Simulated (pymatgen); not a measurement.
# X-ray and neutron powder patterns of CsO₂

CsO₂, orthorhombic, space group Pnnm (No. 58), a = 4.849 Å, b = 6.857 Å and c = 4.880 Å (computed by DFT). The two patterns below are simulations from the same structure, for X-rays of 0.3542 Å and neutrons of 1 Å (without magnetic scattering). The axis d doesn’t depend on the wavelength, so lines of the same planes stand at the same place.

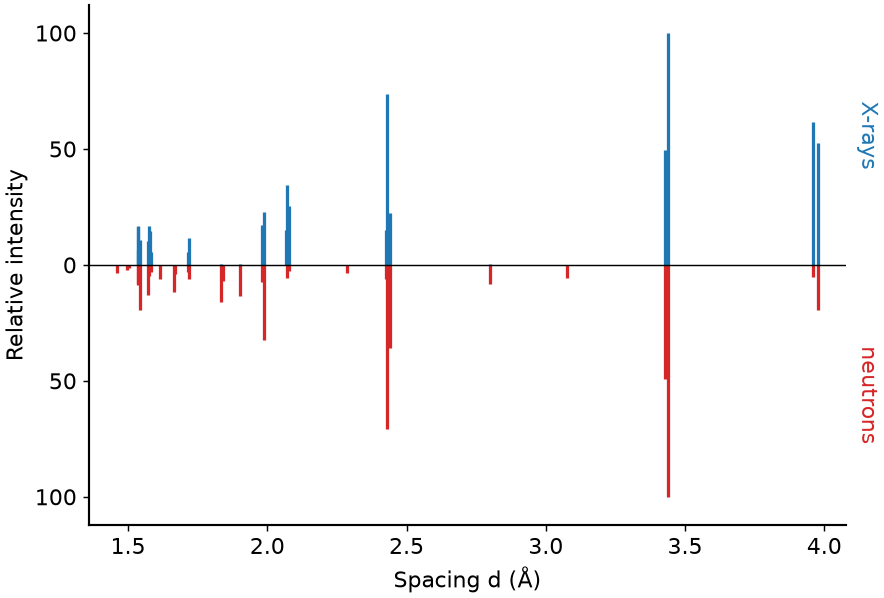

(101), at d = 3.439 Å, is the strongest line with both in the range shown. (110) goes from 62 % with X-rays to 5 % with neutrons. X-rays scatter from electrons, so Cs with 55 of them outweighs O with 8, and the atoms' scattering falls off towards small d. Neutrons scatter from nuclei, without such a fall-off, and with scattering lengths that have nothing to do with the number of electrons: 5.4 fm for Cs and 5.8 fm for O. The X-ray pattern was computed with the atoms at rest, the neutron pattern with B factors of 0.3 to 0.6 Å². Both patterns are scaled to their strongest line in the range shown; lines under about 1 % are missing. Whether CsO₂ takes this structure at room conditions isn't tested here.

Measured cost of the runs behind these results (pymatgen, CsO2), all on 1 thread of Arm Neoverse V2, shared host:

| run | wall time |
| --- | --- |
| X-ray powder pattern | 1.2 s |
| neutron powder pattern | 1.2 s |
